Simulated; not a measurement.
## Geometry relaxation, with input and output: Ta$_{12}$SiH$_{4}$N$_{12}$ (part 1 of 3)

The run: geometry relaxation of Ta$_{12}$SiH$_{4}$N$_{12}$ (slab, 29 atoms in the cell). Method and program: DFT PBE+D3(BJ), scalar-relativistic, plane waves, PAW, no spin polarisation.

The structure derives from an entry of the Crystallography Open Database. The input holds or restrains some coordinates. Forces given for the steps count only the free coordinates. It belongs to a series of runs on one base structure; here: 1 SiH4 a cell, flat, over a bridge Ta-Ta site.

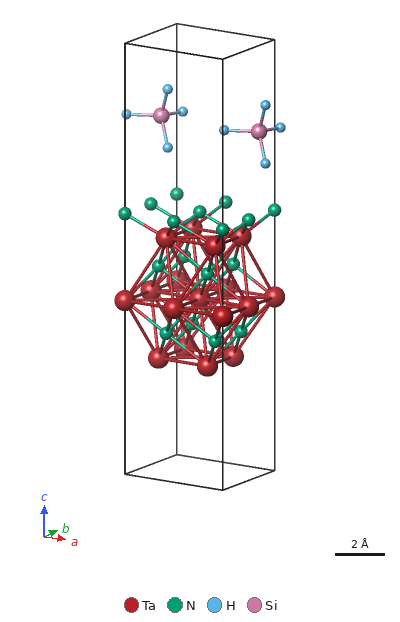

Fig. 1: The structure as given in the input (ball-and-stick view of the cell of the calculation, with the vacuum cut short, seen slightly off an axis). An atom can appear more than once, as a periodic image.

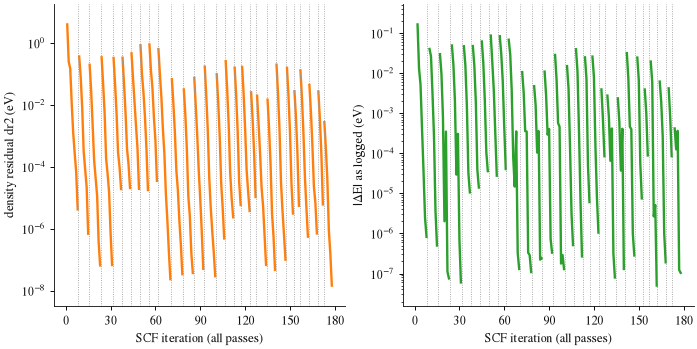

Fig. 2: Convergence of the self-consistent field: density residual dr2 and size of the energy change against the SCF iteration. The dotted lines part the SCF passes of the relaxation: geometry steps, rejected trials and re-solves on a re-selected basis. The 28 passes take 4 to 9 iterations each, 178 in all.

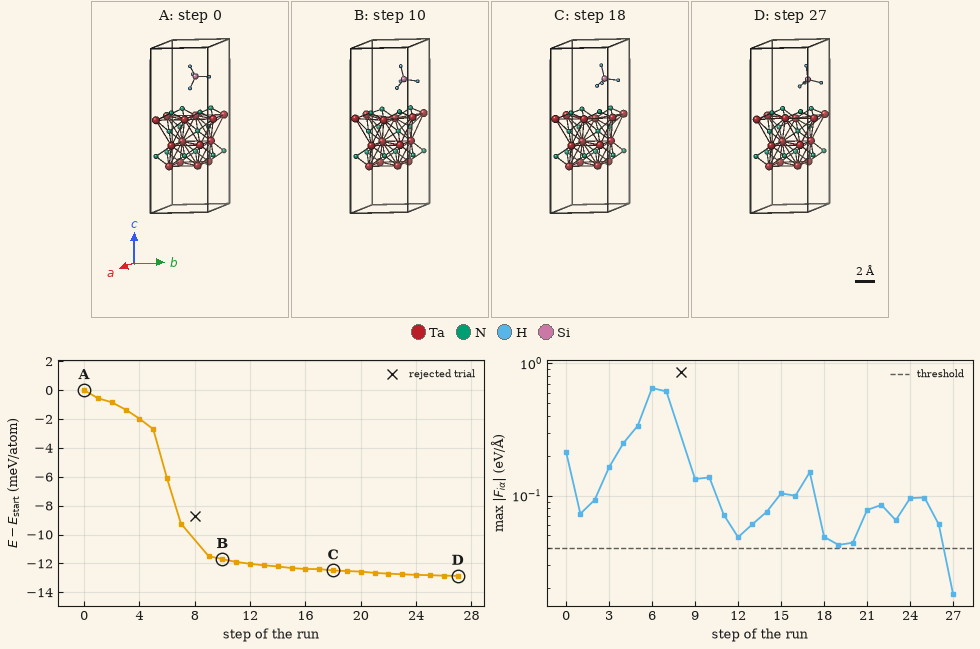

Fig. 3: Frames of the restrained relaxation (ball-and-stick view of the cell of the calculation, with the vacuum cut short (origin shifted), seen slightly off an axis) above the curves, on which the letters mark them (the first geometry is step 0 here and step 1 in the log).

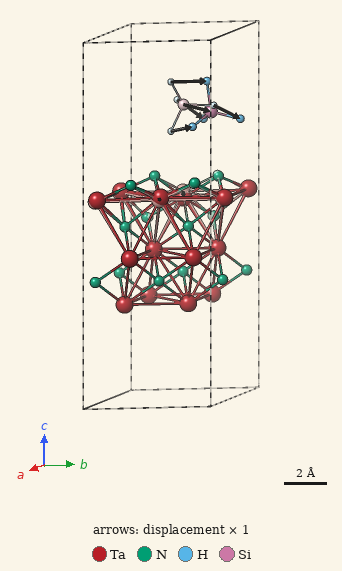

Fig. 4: Start (faint) and end (solid) with the displacements as black arrows, at true length (ball-and-stick view of the cell of the calculation, with the vacuum cut short (origin shifted), seen slightly off an axis). The largest move is that of H29, 1.92 Å. By element the largest moves are H 1.92 Å, Si 1.38 Å, Ta 0.32 Å, N 0.12 Å. The lattice vectors keep their values. Distances before and after: Ta12–Ta17 3.208 → 2.927 Å, Ta11–Ta17 3.208 → 2.955 Å, Ta17–N23 2.012 → 2.188 Å, Ta17–N21 2.012 → 2.185 Å. Among the angles that change: Ta12–N16–Ta17 91.9° → 82.9°, Ta11–N16–Ta17 91.9° → 84.1°, Ta12–N16–Ta19 177.3° → 170.6°. The energy falls by 12.9 meV per atom in 27 geometry steps. Largest force component: 0.22 eV/Å at the start, 0.018 eV/Å at the end. The line search rejected the trial step at point 8 (counted from 0) and went back. (Atoms are counted from 1 in the order of the input.)

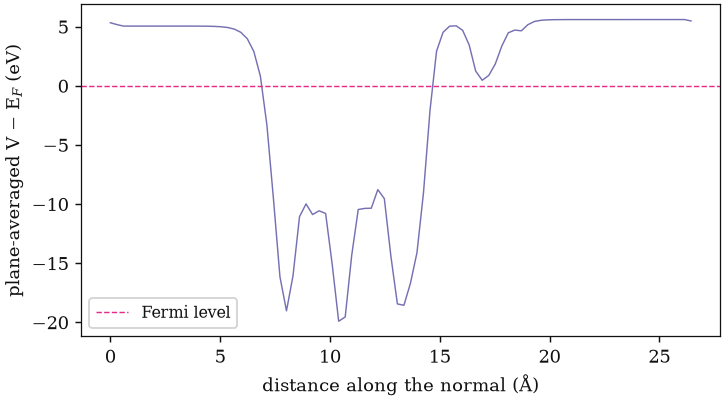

Fig. 5: Plane average of the electrostatic potential energy of an electron across the cell, from the Fermi level. The vacuum level lies 5.60 eV above the Fermi level on the upper side and 5.05 eV on the lower.

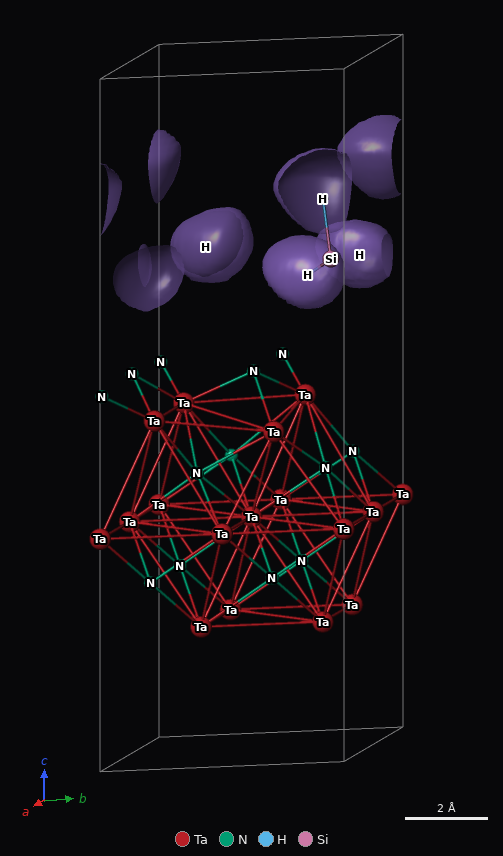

Fig. 6: Isosurface of the ELF at 0.9 (purple), seen slightly off an axis. Core shells and regions of very low density are left out. Sticks mark near contacts. Along the contacts the grid gives the following. Ta–N (1.94 Å): the ELF peaks at about 0.80 in the valence shell of N, 0.6 Å from its nucleus, and drops to about 0.30 between the two atoms. Core electrons are frozen (PAW), so the fields are smoothed inside the atomic spheres.

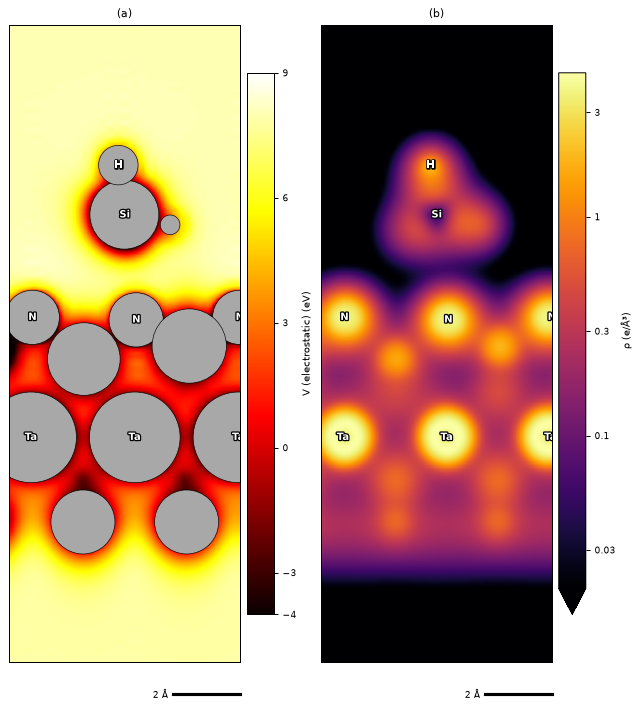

Fig. 7: (a) electrostatic potential energy of an electron; (b) valence pseudo-density on the (100) plane of the calculation cell, a cut from vacuum to vacuum. Grey discs, where drawn, cover atomic cores. Si–H (1.49 Å): ρ at the midpoint is about 0.73 e/Å³. The density dies away to nearly zero in the vacuum.

The input that produced these results follows, with the program's output.

Input file:
```yaml
crystal:
  lattice:
    - [6.2014901195, 0.0, 0.0]
    - [-3.1007450597, 5.3706479848, 0.0]
    - [0.0, 0.0, 26.738169349]
  atoms:
    - { symbol: Ta, position: [0.1666666667, 0.3333333333, 0.299197746] }
    - { symbol: Ta, position: [0.1666666667, 0.8333333333, 0.299197746] }
    - { symbol: Ta, position: [0.6666666667, 0.3333333333, 0.299197746] }
    - { symbol: Ta, position: [0.6666666667, 0.8333333333, 0.299197746] }
    - { symbol: "N", position: [0.3333333333, 0.1666666667, 0.346541072] }
    - { symbol: "N", position: [0.3333333333, 0.6666666667, 0.346541072] }
    - { symbol: "N", position: [0.8333333333, 0.1666666667, 0.346541072] }
    - { symbol: "N", position: [0.8333333333, 0.6666666667, 0.346541072] }
    - { symbol: Ta, position: [0.5, 0.5, 0.393884398] }
    - { symbol: Ta, position: [0.5, 0.0, 0.393884398] }
    - { symbol: Ta, position: [0.0, 0.5, 0.393884398] }
    - { symbol: Ta, position: [0.0, 0.0, 0.393884398] }
    - { symbol: "N", position: [0.6666666667, 0.3333333333, 0.4412062323] }
    - { symbol: "N", position: [0.6666666667, 0.8333333333, 0.4412062323] }
    - { symbol: "N", position: [0.1666666667, 0.3333333333, 0.4412062323] }
    - { symbol: "N", position: [0.1666666667, 0.8333333333, 0.4412062323] }
    - { symbol: Ta, position: [0.8333333333, 0.6666666667, 0.4934484381] }
    - { symbol: Ta, position: [0.8333333333, 0.1666666667, 0.4934484381] }
    - { symbol: Ta, position: [0.3333333333, 0.6666666667, 0.4934484381] }
    - { symbol: Ta, position: [0.3333333333, 0.1666666667, 0.4934484381] }
    - { symbol: "N", position: [0.0, 0.5, 0.5277907398] }
    - { symbol: "N", position: [0.0, 0.0, 0.5277907398] }
    - { symbol: "N", position: [0.5, 0.5, 0.5277907398] }
    - { symbol: "N", position: [0.5, 0.0, 0.5277907398] }
    - { symbol: H, position: [0.0627375361, 0.9952312313, 0.6566103293] }
    - { symbol: Si, position: [-0.0145218471, 0.7275326076, 0.6566103293] }
    - { symbol: H, position: [-0.2895190698, 0.5745647567, 0.6566103293] }
    - { symbol: H, position: [0.0833333333, 0.6666666667, 0.6115661086] }
    - { symbol: H, position: [0.0833333333, 0.6666666667, 0.7016545499] }
basis:
  ecutwfc: 420
kpoints:
  mp_grid: { grid: [4, 4, 1] }
hamiltonian:
  xc: pbe
  dispersion: d3bj
scf:
  occupations: { method: gaussian, width: 0.1 }
output:
  forces: true
  eigenvalues: true
  write_density: true
  write_potential: true
  elf: true
  volumetric_format: npy
relax:
  adjacent_minimum: "off"
  f_tol: 0.04
  max_steps: 100
  constraints: [{ sites: [0, 1, 2, 3, 4, 5, 6, 7, 8, 9, 10, 11] }]
efield:
  axis: 3
  dipole_correction: true
  ramp_width: 0.04
```

Run as:
```bash
dft run input.yaml --threads 4 --pin off --max-ram 12288MiB --backend cpu --events-out ev --progress --plain --runs-dir out
```

Output:
```
Engine: dft, x86_64-unknown-linux-gnu
Pseudopotentials: kind: paw
Pseudopotential: Ta, paw, valence charge 13, recommended cutoff 420 eV (normal), Ta.paw
Pseudopotential: N, paw, valence charge 5, recommended cutoff 420 eV (normal), N.paw
Pseudopotential: H, paw, valence charge 1, recommended cutoff 420 eV (normal), H.paw
Pseudopotential: Si, paw, valence charge 4, recommended cutoff 420 eV (normal), Si.paw
Functional definition: PBE
  parameter kappa = 0.804
  parameter beta = 0.06672455060314922
  exchange = pbe_x(kappa = kappa, mu = beta*pi^2/3)
  correlation = pbe_c(beta = beta)
Crystal: 29 atoms, lattice volume = 890.542 Å³
Basis set: ecut = 420 eV, 17471 PW (Γ), exchange–correlation on 90×90×360 points (8 copies of the dense FFT grid, shifted against one another)
Bands: 141, of which v1, the nominal top of the filled ones, is band 112 counted from 1 (111 counted from 0)
Symmetry: 1 space group operations
Space group: P1 (ITA 1), of the structure as read, at distance tolerance 9.6e-5 Å
k-points: 10 of 16 (time reversal used)
Non-local potential: Ta, projectors of the file, l = 0: 3, l = 1: 2, l = 2: 2, l = 3: 1
Non-local potential: N, projectors of the file, l = 0: 2, l = 1: 2, l = 2: 1
Non-local potential: H, projectors of the file, l = 0: 2, l = 1: 1
Non-local potential: Si, projectors of the file, l = 0: 2, l = 1: 2, l = 2: 2
PAW form: soft (Blöchl's): semilocal exchange-correlation on the pseudo side does not see the compensation charge
PAW one-centre angular grid: Ta, 590 points (default); XC on 64 Gauss nodes
PAW one-centre angular grid: N, 110 points (default); XC on 64 Gauss nodes
PAW one-centre angular grid: H, 110 points (default); XC on 64 Gauss nodes
PAW one-centre angular grid: Si, 110 points (default); XC on 64 Gauss nodes
Initial density: superposition of atomic densities (neutral atoms: chi_scale 0, normalization atom), corrected by the library's trained network
Initial wavefunctions: pseudopotential atomic-orbital guess
Functional: x = pbe(κ = 0.804, μ = 0.2195149727645171), c = pbe(β = 0.06672455060314922)
SCF iter   1: F=—  HF=-124514.935789 eV  |F-HF|=—  |Δ(HF+E_count)|=         —  Δρ=5.84e-3  dr2=4.04e0  ethr=1.77e-3  p=0.184 e·Å  D=3.74e-2 V/Å  ΔV_dip=-1.00 eV  dr2_dipole=1.83e0  V_vac-E_F(+/−)=4.49/5.49 eV  ⟨swp⟩=9.4  Hψ=7406  notcnv=0
efield: sawtooth ramp at fractional position 0.9804 (placed from the atoms, in the widest stretch of the axis that holds none; the zero of the levels goes with the place), width 0.0400; the density the first Hamiltonian is built on has a dipole p = 0.184 e·Å; the dipole correction subtracts the counter field D = 3.74e-2 V/Å, which shifts the + side's vacuum level by -1.00 eV against the − side's; the planar-averaged density in the ramp window peaks in size at 2.8e-5 e/Å³
preconditioner: auto → LDOS  [metal: Δε(μ)=0.035 eV  Ē_g=8.785 eV  σ=0.100 eV  W_gap=0.19  n_scr=150 (ndim 8)  ℏωp=14.1 eV  f_vac=0.582  D(μ)=20.75/eV (n_scr^D=124)  β→1.0]
SCF iter   2: F=—  HF=-124514.769882 eV  |F-HF|=—  |Δ(HF+E_count)|=   1.66e-1  Δρ=2.89e-3  dr2=2.49e-1  ethr=1.77e-3  p=-0.131 e·Å  D=-2.66e-2 V/Å  ΔV_dip=0.71 eV  dr2_dipole=2.62e-2  V_vac-E_F(+/−)=5.67/4.96 eV  ⟨swp⟩=2.1  Hψ=1724  notcnv=0  defer=173
SCF iter   3: F=—  HF=-124514.756781 eV  |F-HF|=—  |Δ(HF+E_count)|=   1.31e-2  Δρ=1.19e-3  dr2=1.52e-1  ethr=1.11e-4  p=-0.072 e·Å  D=-1.47e-2 V/Å  ΔV_dip=0.39 eV  dr2_dipole=6.62e-2  V_vac-E_F(+/−)=5.42/5.03 eV  ⟨swp⟩=2.0  Hψ=2050  notcnv=0  defer=138
SCF iter   4: F=—  HF=-124514.751610 eV  |F-HF|=—  |Δ(HF+E_count)|=   5.17e-3  Δρ=4.43e-4  dr2=1.13e-2  ethr=6.78e-5  p=-0.132 e·Å  D=-2.67e-2 V/Å  ΔV_dip=0.71 eV  dr2_dipole=1.63e-3  V_vac-E_F(+/−)=5.70/4.98 eV  ⟨swp⟩=2.0  Hψ=1377  notcnv=0  defer=134
SCF iter   5: F=—  HF=-124514.752020 eV  |F-HF|=—  |Δ(HF+E_count)|=   4.10e-4  Δρ=2.11e-4  dr2=1.24e-3  ethr=5.06e-6  p=-0.116 e·Å  D=-2.36e-2 V/Å  ΔV_dip=0.63 eV  dr2_dipole=9.79e-5  V_vac-E_F(+/−)=5.62/4.99 eV  ⟨swp⟩=2.2  Hψ=1776  notcnv=0  defer=168
SCF iter   6: F=—  HF=-124514.751984 eV  |F-HF|=—  |Δ(HF+E_count)|=   3.57e-5  Δρ=8.20e-5  dr2=2.74e-4  ethr=5.53e-7  p=-0.117 e·Å  D=-2.37e-2 V/Å  ΔV_dip=0.63 eV  dr2_dipole=1.36e-5  V_vac-E_F(+/−)=5.64/5.01 eV  ⟨swp⟩=3.0  Hψ=1727  notcnv=0  defer=168
SCF iter   7: F=—  HF=-124514.751987 eV  |F-HF|=—  |Δ(HF+E_count)|=   2.53e-6  Δρ=3.81e-5  dr2=6.67e-5  ethr=1.22e-7  p=-0.115 e·Å  D=-2.33e-2 V/Å  ΔV_dip=0.62 eV  dr2_dipole=5.16e-6  V_vac-E_F(+/−)=5.64/5.01 eV  ⟨swp⟩=2.0  Hψ=1541  notcnv=0  defer=168
SCF iter   8: F=-124514.751985 eV  HF=-124514.751988 eV  |F-HF|=2.71e-6  |Δ(HF+E_count)|=   8.25e-7  Δρ=1.15e-5  dr2=4.21e-6  ethr=1.79e-8  p=-0.114 e·Å  D=-2.32e-2 V/Å  ΔV_dip=0.62 eV  dr2_dipole=2.68e-8  V_vac-E_F(+/−)=5.64/5.02 eV  ⟨swp⟩=24.8  Hψ=17274  notcnv=0
SCF 1 converged in 8 iterations: F = -124514.751985 eV  dr2 = 4.21e-6
  Residual-converged pass: ⟨swp⟩=1.0  Hψ=1450  notcnv=0  max |occ|·‖R‖ = 7.1e-9 eV (tolerance 1.0e-8 eV)  dr2=4.21e-6  dr2_onsite=2.77e-8  max |Δocc| = 1.6e-10
  greatest PAW one-centre occupation: 0.999 electrons in one spin orbital (limit 2), on the Ta atom at site 17 (counted from 0), in its partial waves of l = 0
relax step   1: F+E_penalty+E_count = -124514.75198482 eV  Δ(F+E_penalty+E_count) = +0.000e0 eV  max|allowed force component| = 2.154e-1 eV/Å  Δτ_max = 0.0000 Å  (8 SCF iters, dr2 threshold 4.00e-5 eV, accepted)
Initial density: handed on by an earlier stage of this run
Initial wavefunctions: those handed on with the density
iter 1 solved again at ethr=1.63e-4 eV; its pass at ethr=3.10e-3 eV (dr2=3.65e-1 eV) is discarded
```

Run time: the PBE+D3(BJ) relaxation behind this (29 atoms in its input) took 5.4 min (wall time) on 4 threads of AMD EPYC 9R45 (Zen 5), with a peak memory of 3.1 GiB. The host was shared, and the program was a development build.
